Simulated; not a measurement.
Single-point calculation, with input and output: Fe

System: Fe (Im-3m, 2 atoms in the cell).
Method: DFT PBE, scalar-relativistic, plane waves, PAW, spin-polarised.

The structure derives from an entry of the Crystallography Open Database. Figures and captions count atoms from 1; the log counts them from 0 in places.

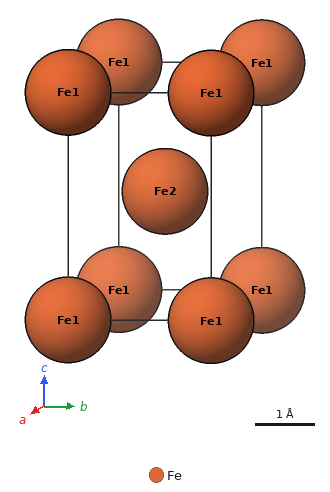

Fig. 1: The input geometry (spheres-only view of the cell of the calculation, seen slightly off an axis; atoms are numbered from 1 in the order of the input).

## Input
```yaml
crystal:
  lattice:
    - [1.4155932732, -1.4155932732, 1.4155932732]
    - [-1.4155932732, 1.4155932732, 1.4155932732]
    - [-2.8311865464, -2.8311865464, 0.0]
  atoms:
    - { symbol: Fe, position: [0.0, 0.0, 0.0], spin: 2.5 }
    - { symbol: Fe, position: [0.5, 0.5, 0.5], spin: 2.5 }
basis:
  ecutwfc: 420
  ecutrho_ratio: 4
kpoints:
  mp_grid: { grid: [14, 14, 10] }
hamiltonian:
  xc: pbe
scf:
  occupations: { method: gaussian, width: 0.05 }
  lower_state_search: "off"
output:
  forces: true
  stress: true
  eigenvalues: true
  populations: true
magnetization:
  spin_polarized: true
```

Run on 2 threads of AMD EPYC (Zen 3), 32 GiB of memory available, shared host.

Command:
```bash
dft run input.yaml --threads 2 --pin off --max-ram 5120MiB --backend cpu --events-out ev --progress --plain --runs-dir out
```

## Output
```
Engine: dft, x86_64-unknown-linux-gnu
Pseudopotentials: kind: paw
Pseudopotential: Fe, paw, valence charge 16, recommended cutoff 420 eV (normal), Fe.paw
Functional definition: PBE
  parameter kappa = 0.804
  parameter beta = 0.06672455060314922
  exchange = pbe_x(kappa = kappa, mu = beta*pi^2/3)
  correlation = pbe_c(beta = beta)
Crystal: 2 atoms, lattice volume = 22.694 Å³
Basis set: ecut = 420 eV, 439 PW (Γ), exchange–correlation on 36×36×54 points (8 copies of the dense FFT grid, shifted against one another)
Bands: 23, of which v1, the nominal top of the filled ones, is band 16 counted from 1 (15 counted from 0)
Symmetry: 16 space group operations
Space group: Im-3m (ITA 229), of the structure as read, at distance tolerance 2.8e-5 Å
Magnetic group: BNS 229.140 (UNI 1642), of the structure as read, at distance tolerance 2.8e-5 Å
k-points: 342 of 1960
Non-local potential: Fe, projectors of the file, l = 0: 3, l = 1: 2, l = 2: 3, l = 3: 1
PAW form: soft (Blöchl's): semilocal exchange-correlation on the pseudo side does not see the compensation charge
PAW one-centre angular grid: Fe, 590 points (default); XC on 64 Gauss nodes
Initial density: superposition of atomic densities (chi_scale 0.1, normalization cell)
Starting moments: Σ|m| = 5 μB on 2 of 2 sites
Initial wavefunctions: pseudopotential atomic-orbital guess
Functional: x = pbe(κ = 0.804, μ = 0.2195149727645171), c = pbe(β = 0.06672455060314922)
iter 1 solved again at ethr=2.35e-3 eV; its pass at ethr=3.10e-3 eV (dr2=7.51e-1 eV) is discarded
SCF iter   1: F=—  HF=-8960.776150 eV  |F-HF|=—  |Δ(HF+E_count)|=         —  Δρ=4.50e-2 (↑4.50e-2 ↓4.32e-2)  dr2=7.52e-1  dr2_m=1.21e-1  M=4.381 μB ∫|m|=4.412 μB  β_m=0.30  ethr=2.35e-3  ⟨swp⟩=1.0  Hψ=78905  notcnv=0
preconditioner: auto → none  [metal: Δε(μ)=0.009 eV  Ē_g=8.782 eV  σ=0.050 eV  W_gap=0.10  n_scr=6 (ndim 8)  ℏωp=31.2 eV  f_vac=0.000  D(μ)=1.60/eV (n_scr^D=22)  sad-step TF]
SCF iter   2: F=—  HF=-8960.820242 eV  |F-HF|=—  |Δ(HF+E_count)|=   4.41e-2  Δρ=2.76e-2 (↑1.77e-2 ↓2.76e-2)  dr2=1.42e-1  dr2_m=5.95e-2  M=4.410 μB ∫|m|=4.468 μB  β_m=0.30  ethr=2.35e-3  ⟨swp⟩=2.2  Hψ=22304  notcnv=0
SCF iter   3: F=—  HF=-8960.856899 eV  |F-HF|=—  |Δ(HF+E_count)|=   3.67e-2  Δρ=1.72e-2 (↑9.94e-3 ↓1.72e-2)  dr2=9.98e-3  dr2_m=3.67e-2  M=4.409 μB ∫|m|=4.499 μB  β_m=0.30  ethr=4.44e-4  ⟨swp⟩=2.0  Hψ=23221  notcnv=0  defer=139
SCF iter   4: F=—  HF=-8960.899565 eV  |F-HF|=—  |Δ(HF+E_count)|=   4.27e-2  Δρ=1.20e-2 (↑1.20e-2 ↓9.98e-3)  dr2=2.25e-3  dr2_m=2.44e-2  M=4.398 μB ∫|m|=4.512 μB  β_m=1.00  ethr=3.12e-5  ⟨swp⟩=2.1  Hψ=31426  notcnv=0  defer=419
SCF iter   5: F=—  HF=-8960.946574 eV  |F-HF|=—  |Δ(HF+E_count)|=   4.70e-2  Δρ=3.54e-3 (↑3.54e-3 ↓2.62e-3)  dr2=4.00e-4  dr2_m=1.79e-3  M=4.350 μB ∫|m|=4.542 μB  β_m=1.00  ethr=7.02e-6  ⟨swp⟩=2.1  Hψ=31085  notcnv=0  defer=624
SCF iter   6: F=—  HF=-8960.958172 eV  |F-HF|=—  |Δ(HF+E_count)|=   1.16e-2  Δρ=1.84e-3 (↑1.84e-3 ↓8.00e-4)  dr2=5.38e-4  dr2_m=1.88e-4  M=4.338 μB ∫|m|=4.553 μB  β_m=1.00  ethr=1.25e-6  ⟨swp⟩=2.0  Hψ=28478  notcnv=0  defer=687
SCF iter   7: F=—  HF=-8960.964747 eV  |F-HF|=—  |Δ(HF+E_count)|=   6.58e-3  Δρ=7.08e-4 (↑3.31e-4 ↓7.08e-4)  dr2=5.86e-5  dr2_m=1.57e-5  M=4.330 μB ∫|m|=4.555 μB  β_m=0.30  ethr=1.25e-6  ⟨swp⟩=2.0  Hψ=23128  notcnv=0  defer=687
Mixer restart at iter 7: flushing history
spin-set hold released at iteration 7 (site moments contracting): the magnetisation degrees of freedom join the quasi-Newton model from the next iteration; the mixer history was flushed
SCF iter   8: F=—  HF=-8960.969040 eV  |F-HF|=—  |Δ(HF+E_count)|=   4.29e-3  Δρ=6.60e-4 (↑5.93e-4 ↓6.60e-4)  dr2=8.92e-5  dr2_m=2.30e-5  M=4.331 μB ∫|m|=4.556 μB  β_m=0.65  ethr=1.83e-7  ⟨swp⟩=2.0  Hψ=25863  notcnv=0  defer=687
SCF iter   9: F=—  HF=-8960.974404 eV  |F-HF|=—  |Δ(HF+E_count)|=   5.36e-3  Δρ=3.06e-3 (↑3.06e-3 ↓1.69e-3)  dr2=3.14e-3  dr2_m=1.38e-4  M=4.320 μB ∫|m|=4.551 μB  β_m=0.46  ethr=1.83e-7  ⟨swp⟩=2.9  Hψ=31860  notcnv=0  defer=693
SCF iter  10: F=—  HF=-8960.973673 eV  |F-HF|=—  |Δ(HF+E_count)|=   7.31e-4  Δρ=3.12e-4 (↑2.32e-4 ↓3.12e-4)  dr2=1.41e-6  dr2_m=1.47e-5  M=4.326 μB ∫|m|=4.556 μB  β_m=0.73  ethr=1.83e-7  ⟨swp⟩=2.7  Hψ=30787  notcnv=0  defer=706
SCF iter  11: F=—  HF=-8960.973694 eV  |F-HF|=—  |Δ(HF+E_count)|=   2.06e-5  Δρ=1.58e-4 (↑1.58e-4 ↓1.21e-4)  dr2=1.76e-6  dr2_m=3.42e-6  M=4.324 μB ∫|m|=4.555 μB  β_m=0.86  ethr=4.42e-9  ⟨swp⟩=2.0  Hψ=26052  notcnv=0  defer=706
SCF iter  12: F=—  HF=-8960.973698 eV  |F-HF|=—  |Δ(HF+E_count)|=   3.56e-6  Δρ=5.61e-5 (↑5.61e-5 ↓1.21e-5)  dr2=3.15e-7  dr2_m=2.26e-7  M=4.323 μB ∫|m|=4.554 μB  β_m=0.93  ethr=4.42e-9  ⟨swp⟩=2.5  Hψ=26336  notcnv=0  defer=706
SCF iter  13: F=-8960.973698 eV  HF=-8960.973698 eV  |F-HF|=7.60e-10  |Δ(HF+E_count)|=   2.40e-8  Δρ=3.46e-6 (↑1.78e-6 ↓3.46e-6)  dr2=1.67e-9  dr2_m=6.60e-10  M=4.323 μB ∫|m|=4.554 μB  ethr=3.13e-10  ⟨swp⟩=6.7  Hψ=61884  notcnv=0
SCF 1 converged in 13 iterations: F = -8960.973698 eV  dr2 = 1.67e-9
  greatest PAW one-centre occupation: 1.001 electrons in one spin orbital (limit 2), on the Fe atom at site 1 (counted from 0), in its partial waves of l = 1
```

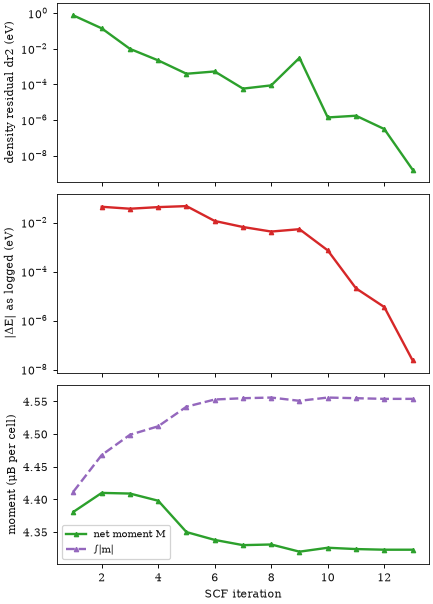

Fig. 2: Convergence of the self-consistent field: density residual dr2, size of the energy change and magnetic moment against the SCF iteration. The residual comes down, with one marked jump up, by a factor of about 40, at step 9. The net moment stays at 4.3 μB per cell.

```
SCF converged after 13 iterations
Magnetization: 4.3229 μB (18.1614 up, 13.8386 down)
Absolute magnetization: 4.5539 μB (∫|ρ↑−ρ↓|, with the PAW one-centre terms)
Spin contamination: 0.0736 ħ² per cell (⟨S²⟩ above its minimum at these occupations)
Per-site moments (μB) at R_I (Å): [(2.2076868369635028, 1.0114002822144914), (2.2076868369635014, 1.0114002822144914)]
Free energy (F): -8960.973698 eV
Harris-Foulkes:  -8960.973698 eV  (|F-HF|=7.60e-10)
Internal energy: -8960.971928 eV  (E = F + TS)
E sigma→0 (E₀):  -8960.972813 eV
Entropy (-TS):   -0.001770 eV (-0.885 meV/atom)
Fermi energy:    18.559636 eV
--- Per-component energies (eV) ---
  E_band       = -422.584552
  E_kinetic    = 701.140522
  E_local      = -4124.781882  (includes V_loc(G=0)·N_el)
  E_nonlocal   = 436.567530
  E_hartree    = 1732.787024
  E_xc         = -235.913590
  E_vxc        = -303.794345  (∫ρ·V_xc dr)
  E_paw        = -2732.357416  (= ΣΔE_a)
  E_vpaw       = -597.289623  (= ΣTr[D̂ρ^β])
  E_aug_tail   = 0.001980  (compensation charges beyond the density's cutoff)
  E_ewald      = -4738.416095
  E_smearing   = -0.001770  (= −TS)
  E_closure    = -0.000000  (closes the sum)
  Σ components = -8960.973698   (vs F -8960.973698, Δ=0.00e0)
--- Forces (eV/Å), atoms counted from 1 ---
  atom   1  Fe    -0.00000000    -0.00000000    -0.00000000
  atom   2  Fe    -0.00000000    -0.00000000     0.00000000
  max |Σ_I F_I| component: 2.76e-29 eV/Å
--- Stress (GPa, compression-positive) ---
       -0.105702      -0.224170       0.000000
       -0.224170      -0.105702       0.000000
        0.000000       0.000000      -0.225603
  P = ⅓ Tr σ = -0.1457 GPa (-1.457 kbar)
--- Band table (eV; the first three rows and the last of 684) ---
  k-point 0 ↑: bands = ["-69.5140", "-69.4341", "-35.7233", "-35.4465", "-35.3085", "-35.3072", "-35.3032", "-35.3030", "10.0254", "13.5994", "15.1701", "16.2653", "16.2671", "16.2682", "17.4820", "17.4821", "17.5578", "17.6751", "18.9927", "19.0050", "25.9007", "36.6083", "38.6046"]
  k-point 1 ↑: bands = ["-69.5121", "-69.4360", "-35.7134", "-35.4431", "-35.3189", "-35.3106", "-35.3032", "-35.3030", "10.1300", "13.5967", "15.1950", "16.2364", "16.2660", "16.3234", "17.4528", "17.4844", "17.5267", "17.6677", "18.6177", "18.9117", "26.4866", "36.7321", "38.7849"]
  k-point 2 ↑: bands = ["-69.5064", "-69.4417", "-35.6845", "-35.4333", "-35.3490", "-35.3206", "-35.3032", "-35.3030", "10.4382", "13.5590", "15.2679", "16.1533", "16.2516", "16.4890", "17.3665", "17.3817", "17.4916", "17.6471", "17.8530", "18.6821", "27.9408", "37.0992", "39.3172"]
  k-point 341 ↓: bands = ["-66.7845", "-66.7845", "-33.1241", "-33.1241", "-32.9755", "-32.9755", "-32.9077", "-32.9077", "15.9967", "15.9967", "16.5428", "16.5428", "18.4524", "18.4524", "19.2427", "19.2427", "21.0376", "21.0376", "24.7036", "24.7036", "27.4779", "27.4779", "32.8364"]
--- Löwdin populations: 2 sites ---
  site symbol       q [e]    m [muB]
     0     Fe     15.7792     2.2299
     1     Fe     15.7792     2.2299
  spilling = 0.013798 (of n_electrons = 32.000000)
```

## File populations.tsv
```
# site	symbol	l	j	q_up	q_dn
# orbitals = lowdin
# n_electrons = 32.000000
# spilling = 0.013798
0	Fe	0_3S	-	0.992626	0.992937
0	Fe	0_4S	-	0.433715	0.481830
0	Fe	1_3P	-	2.998285	2.997958
0	Fe	2_3D	-	4.579949	2.301938
1	Fe	0_3S	-	0.992626	0.992937
1	Fe	0_4S	-	0.433715	0.481830
1	Fe	1_3P	-	2.998285	2.997958
1	Fe	2_3D	-	4.579949	2.301938
```

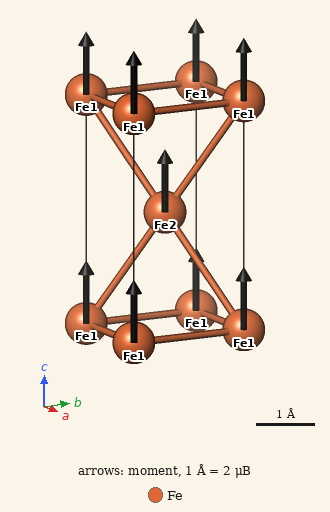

Fig. 3: Magnetic moments of the sites as black arrows (ball-and-stick view of the cell of the calculation, seen slightly off an axis; atoms are numbered from 1 in the order of the input); small moments hardly show. The run is collinear, so the axis drawn is arbitrary. Site moments: Fe1, Fe2 (2.21 μB). They are counted near the atoms and needn't add up to the moment of the cell.

## Results in brief

| quantity | value |
| --- | --- |
| outcome | converged |
| space group (tolerance 0.01 Å) | Im-3m (229) |
| electrons treated | 32 |
| free energy | −8960.9737 eV |
| Fermi energy | 18.560 eV |
| gap on the k-point mesh | none (metallic) |
| net moment of the cell | 4.32 μB |
| integrated absolute moment | 4.55 μB |
| pressure | −0.15 GPa |
| largest force (length of the vector) | under 0.001 eV/Å |
| wall time | 14 s (CPU time 25 s) |
| peak memory | 0.57 GiB |
